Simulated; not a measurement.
# CH9N3Ti: single points with varied inputs, part 2 of 2

Gaussian basis; the settings change from run to run. Earlier steps stand in the parts before.

**7. PBEsol/def2-mTZVPP**

Set apart from the defaults: atoms shaken by 0.15 Å, D3(BJ) with three-body dispersion, relativity set to scalar.

Input file in.yaml:

```yaml
crystal:
  periodic: [false, false, false]
  atoms:
    - {symbol: C, position_ang: [-1.439086, 0.901439, -0.199121]}
    - {symbol: Ti, position_ang: [0.033319, -0.185465, -0.066550]}
    - {symbol: N, position_ang: [1.240040, 0.744119, 1.334326]}
    - {symbol: N, position_ang: [-0.398896, -1.657405, 0.296057]}
    - {symbol: N, position_ang: [1.080302, 0.004628, -1.636343]}
    - {symbol: H, position_ang: [-2.138862, 0.963149, -0.989833]}
    - {symbol: H, position_ang: [-2.096308, 0.937563, 0.816218]}
    - {symbol: H, position_ang: [-1.106666, 2.238167, -0.170563]}
    - {symbol: H, position_ang: [1.615459, -0.034059, 2.151200]}
    - {symbol: H, position_ang: [1.676488, 1.688090, 1.635293]}
    - {symbol: H, position_ang: [-0.171358, -2.638514, -0.251311]}
    - {symbol: H, position_ang: [-1.016078, -2.112483, 1.367118]}
    - {symbol: H, position_ang: [0.552400, -0.472786, -2.381345]}
    - {symbol: H, position_ang: [1.960749, 0.165095, -2.206402]}
basis:
  gaussian: {orbitals: def2-mTZVPP}
hamiltonian: {xc: {name: PBEsol}, dispersion: d3bjatm, pseudopotentials: {relativity: scalar}}
```

Started as:

```sh
$ dft run in.yaml --threads 4 --pin off --events-out ev --progress --plain --max-ram 11315MiB
```

Standard output:

```text
Functional definition: PBEsol
  name "PBEsol"
  cite "Perdew et al., Phys. Rev. Lett. 100, 136406 (2008) doi:10.1103/PhysRevLett.100.136406"
  cite "Perdew, Burke & Ernzerhof, Phys. Rev. Lett. 77, 3865 (1996) doi:10.1103/PhysRevLett.77.3865"
  parent pbesol
  exchange = pbesol_x
  correlation = pbesol_c
1510 factors; their error is unknown
mean field evaluation 1: about -28777.1631 eV, gradient 1.3e2 eV
mean field evaluation 2: about -28638.2413 eV, gradient 2.2e2 eV
mean field evaluation 4: about -28807.2376 eV, gradient 3.8e1 eV
mean field evaluation 8: about -28810.1656 eV, gradient 1.1e0 eV
mean field evaluation 16: about -28810.1457 eV, gradient 1.2e-2 eV
mean field -28810.14570396 eV, -1058.7533264025 hartree, gradient 4.8e-5 eV, S^2 0.000000; 0 other end points of the search recorded, 0 dependent functions left out
reference -28810.14574119 eV, -1058.7533277705 hartree; 29, 29 occupied and 140, 140 virtual orbitals, 1510 factors
Total energy: -28810.27614588 eV, -1058.7581200546 hartree
Relativity: scalar
```

Wall time 2.1 s (4 threads of Arm Neoverse V1, shared host).

**8. LC-wPBE/ANO-RCC-VTZP**

Input file in.yaml:

```yaml
crystal:
  periodic: [false, false, false]
  atoms:
    - {symbol: C, position_ang: [-1.453078, 1.128708, -0.082336]}
    - {symbol: Ti, position_ang: [0.192043, -0.152368, 0.013241]}
    - {symbol: N, position_ang: [1.338511, 0.472394, 1.373545]}
    - {symbol: N, position_ang: [-0.440437, -1.883994, 0.408928]}
    - {symbol: N, position_ang: [1.055333, -0.117928, -1.662657]}
    - {symbol: H, position_ang: [-2.070433, 0.897605, -0.957114]}
    - {symbol: H, position_ang: [-2.073348, 1.025848, 0.814583]}
    - {symbol: H, position_ang: [-1.124987, 2.171072, -0.157262]}
    - {symbol: H, position_ang: [1.672139, -0.042855, 2.174871]}
    - {symbol: H, position_ang: [1.653819, 1.432391, 1.425617]}
    - {symbol: H, position_ang: [-0.284647, -2.727093, -0.123824]}
    - {symbol: H, position_ang: [-1.063531, -2.075659, 1.182717]}
    - {symbol: H, position_ang: [0.563653, -0.263947, -2.534810]}
    - {symbol: H, position_ang: [2.022062, 0.106825, -1.846599]}
basis:
  gaussian: {orbitals: ANO-RCC-VTZP}
hamiltonian: {xc: {name: LC-wPBE}}
output: {forces: true}
```

The command is unchanged.

Standard output (excerpt; [...] marks lines left out):

```text
Functional definition: LC-wPBE
  name "LC-wPBE"
  cite "Vydrov & Scuseria, J. Chem. Phys. 125, 234109 (2006) doi:10.1063/1.2409292"
  cite "Heyd & Scuseria, J. Chem. Phys. 120, 7274 (2004) doi:10.1063/1.1668634"
  cite "Ernzerhof & Perdew, J. Chem. Phys. 109, 3313 (1998) doi:10.1063/1.476928"
  cite "Perdew, Burke & Ernzerhof, Phys. Rev. Lett. 77, 3865 (1996) doi:10.1103/PhysRevLett.77.3865"
  parent pbe
[...]
1960 factors; their error is unknown
740 factors; integrals over basis functions are off by at most 9.7e-6 eV
[...]
mean field -28888.23163488 eV, -1061.6229314351 hartree, gradient 4.9e-5 eV, S^2 0.000000; 0 other end points of the search recorded, 0 dependent functions left out
[...]
reference -28888.23163489 eV, -1061.6229314355 hartree; 29, 29 occupied and 276, 276 virtual orbitals, 1960 factors
Total energy: -28888.23163489 eV, -1061.6229314355 hartree
Relativity: scalar
[...]
Atom 4 at     1.055333    -0.117928    -1.662657 Å, force    -0.033068     0.008730     0.017942 eV/Å
Atom 5 at    -2.070433     0.897605    -0.957114 Å, force     0.051344     0.030958     0.086824 eV/Å
Atom 6 at    -2.073348     1.025848     0.814583 Å, force     0.051775     0.018462    -0.090152 eV/Å
Atom 7 at    -1.124987     2.171072    -0.157262 Å, force    -0.043190    -0.095982     0.006791 eV/Å
Atom 8 at     1.672139    -0.042855     2.174871 Å, force    -0.029888     0.024227    -0.064642 eV/Å
Atom 9 at     1.653819     1.432391     1.425617 Å, force    -0.023049    -0.079323    -0.013221 eV/Å
Atom 10 at    -0.284647    -2.727093    -0.123824 Å, force    -0.000616     0.068849     0.030105 eV/Å
Atom 11 at    -1.063531    -2.075659     1.182717 Å, force     0.057066     0.020340    -0.057957 eV/Å
Atom 12 at     0.563653    -0.263947    -2.534810 Å, force     0.036628     0.004140     0.075017 eV/Å
Atom 13 at     2.022062     0.106825    -1.846599 Å, force    -0.067376    -0.017078     0.028820 eV/Å
Dipole moment:     0.168534    -0.131229     0.009817 e Å
```

It took 22 s on 4 threads of Arm Neoverse V1, shared host; peak memory 1.3 GiB.

Largest force 0.106 eV/Å, dipole 1.03 D.

**9. B2GP-PLYP/def2-TZVPD**

This run has a point charge of 0.50 e beside it, the search for lower states set to light.

Edit in.yaml of step 8 so:

```diff
@@ -18,4 +18,5 @@
 basis:
-  gaussian: {orbitals: ANO-RCC-VTZP}
-hamiltonian: {xc: {name: LC-wPBE}}
+  gaussian: {orbitals: def2-TZVPD, point_charges: [{charge: 0.50, position_ang: [5.524, -0.112, 0.774]}]}
+hamiltonian: {xc: {name: B2GP-PLYP}}
+scf: {lower_state_search: light}
 output: {forces: true}
```

Launched as before.

Standard output (excerpt; [...] marks lines left out):

```text
Functional definition: B2GP-PLYP
  name "B2GP-PLYP"
  cite "Karton, Tarnopolsky, Lamère, Schatz & Martin, J. Phys. Chem. A 112, 12868 (2008) doi:10.1021/jp801805p"
  cite "Becke, Phys. Rev. A 38, 3098 (1988) doi:10.1103/PhysRevA.38.3098"
  cite "Lee, Yang & Parr, Phys. Rev. B 37, 785 (1988) doi:10.1103/PhysRevB.37.785"
[...]
2067 factors; integrals over basis functions are off by at most 1.3e-3 eV
[...]
mean field -28747.37790002 eV, -1056.4466521531 hartree, gradient 5.1e-6 eV, S^2 0.000000; 0 other end points of the search recorded, 0 dependent functions left out
9 core orbitals not correlated: weight in the atoms' cores, before any rotation towards them, 1.000 or more for the frozen orbitals, at most 0.000 for the correlated occupied ones
reference -28747.37806865 eV, -1056.4466583503 hartree; 20, 20 occupied and 248, 248 virtual orbitals, 2067 factors
[...]
Atom 4 at     1.055333    -0.117928    -1.662657 Å, force     0.178304    -0.002339    -0.118284 eV/Å
Atom 5 at    -2.070433     0.897605    -0.957114 Å, force     0.063937     0.007744     0.071554 eV/Å
Atom 6 at    -2.073348     1.025848     0.814583 Å, force     0.057561    -0.002426    -0.070356 eV/Å
Atom 7 at    -1.124987     2.171072    -0.157262 Å, force    -0.014486    -0.081596     0.004284 eV/Å
Atom 8 at     1.672139    -0.042855     2.174871 Å, force    -0.075561     0.023443     0.085958 eV/Å
Atom 9 at     1.653819     1.432391     1.425617 Å, force    -0.070893     0.065209     0.056261 eV/Å
Atom 10 at    -0.284647    -2.727093    -0.123824 Å, force    -0.025873    -0.039347    -0.012302 eV/Å
Atom 11 at    -1.063531    -2.075659     1.182717 Å, force    -0.041740    -0.013034     0.020453 eV/Å
Atom 12 at     0.563653    -0.263947    -2.534810 Å, force    -0.002941    -0.001057    -0.041678 eV/Å
Atom 13 at     2.022062     0.106825    -1.846599 Å, force    -0.033215     0.014324    -0.082420 eV/Å
Dipole moment:    -0.017536    -0.146885    -0.022194 e Å
```

It took 31 s on 4 threads of Arm Neoverse V1, shared host; peak memory 1.1 GiB.

Largest force 0.575 eV/Å, dipole 0.72 D.

**10. RPBE/def2-SVPD**

Options: a grid of angular degree 11, a point charge of 0.50 e beside it, D3(BJ) dispersion.

Edit in.yaml of step 9 so:

```diff
@@ -18,5 +18,3 @@
 basis:
-  gaussian: {orbitals: def2-TZVPD, point_charges: [{charge: 0.50, position_ang: [5.524, -0.112, 0.774]}]}
-hamiltonian: {xc: {name: B2GP-PLYP}}
-scf: {lower_state_search: light}
-output: {forces: true}
+  gaussian: {orbitals: def2-SVPD, final_grid: {core_spheres: 5, valence_spheres: 4, degree: 11}, point_charges: [{charge: 0.50, position_ang: [7.005, 0.918, -0.600]}]}
+hamiltonian: {xc: {name: RPBE}, dispersion: d3bj}
```

Same command.

Standard output:

```text
Functional definition: RPBE
  name "RPBE"
  cite "Hammer, Hansen & Nørskov, Phys. Rev. B 59, 7413 (1999) doi:10.1103/PhysRevB.59.7413"
  cite "Perdew, Burke & Ernzerhof, Phys. Rev. Lett. 77, 3865 (1996) doi:10.1103/PhysRevLett.77.3865"
  parameter kappa = 0.804
  parameter beta = 0.06672455060314922
  exchange = rpbe_x(kappa = kappa, mu = beta*pi^2/3)
  correlation = pbe_c(beta = beta)
1646 factors; their error is unknown
mean field evaluation 1: about -28733.1371 eV, gradient 1.2e2 eV
mean field evaluation 2: about -28326.4763 eV, gradient 4.3e2 eV
mean field evaluation 4: about -28717.5018 eV, gradient 1.7e2 eV
mean field evaluation 8: about -28764.1343 eV, gradient 1.0e0 eV
mean field -28764.13727800 eV, -1057.0625479340 hartree, gradient 2.5e-5 eV, S^2 0.000000; 0 other end points of the search recorded, 0 dependent functions left out
reference -28764.13735356 eV, -1057.0625507109 hartree; 29, 29 occupied and 157, 157 virtual orbitals, 1646 factors
Total energy: -28765.85905410 eV, -1057.1258220386 hartree
```

It took 1.9 s on 4 threads of Arm Neoverse V1, shared host.

**11. All runs side by side**

```tsv
level	charge	multiplicity	geometry	functions	energy (eV)	time
wB97X/def2-mTZVP	0	1	relaxed	136	-28771.157	7 s
LC-wPBE/6-31G*	1	2	relaxed, point charge	114	-28748.128	6 s
CAM-B3LYP/6-31G	0	1	relaxed	83	-28766.397	4 s
RPBE/6-31G	0	1	relaxed	83	-28769.343	2 s
MP2/cc-pVTZ-DK	0	1	shaken	314	-28860.633	23 s
PBEsol/def2-mTZVPP	0	1	shaken	169	-28810.276	2.1 s
LC-wPBE/ANO-RCC-VTZP	0	1	relaxed	305	-28888.232	22 s
B2GP-PLYP/def2-TZVPD	0	1	relaxed, point charge	277	-28761.437	31 s
RPBE/def2-SVPD	0	1	relaxed, point charge	186	-28765.859	1.9 s
```

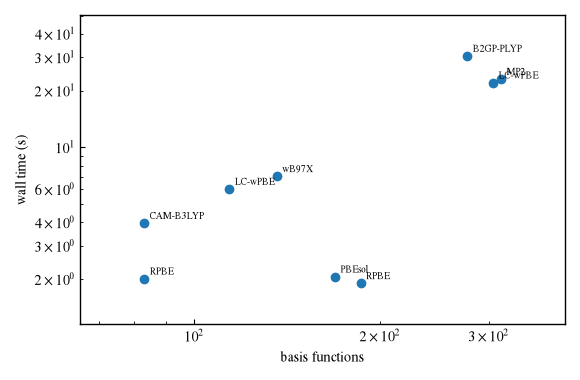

Wall time against the number of basis functions (shared host).

**12. Summary of results**

What follows sums up all 2 parts.

```
                                         quantity                       value
                                             runs                           9
                                         quickest       RPBE/def2-SVPD, 1.9 s
                                          slowest  B2GP-PLYP/def2-TZVPD, 31 s
spread of total energies, same state and geometry                    121.8 eV
                  dipole, same state and geometry              1.03 to 1.27 D
```

B2GP-PLYP/def2-TZVPD took 16 times as long as RPBE/def2-SVPD. The jobs differ in tasks and options as well as level. Total energies at one charge and spin differ by 122 eV between levels, so only differences within one level mean anything. Some of these runs are scalar-relativistic and others not, which shifts the totals of all-electron atoms past neon by several eV an atom and more; core potentials, where a basis has them, take the core out of the total altogether. At the PBE0-D4/def2-TZVP geometry and in the same state, the sound runs without point charges leave forces up to 0.65 eV/Å (RPBE/6-31G), against 9.3 eV/Å where the atoms were moved. At that geometry and state the dipole changes by 24 % between the lowest and highest value.
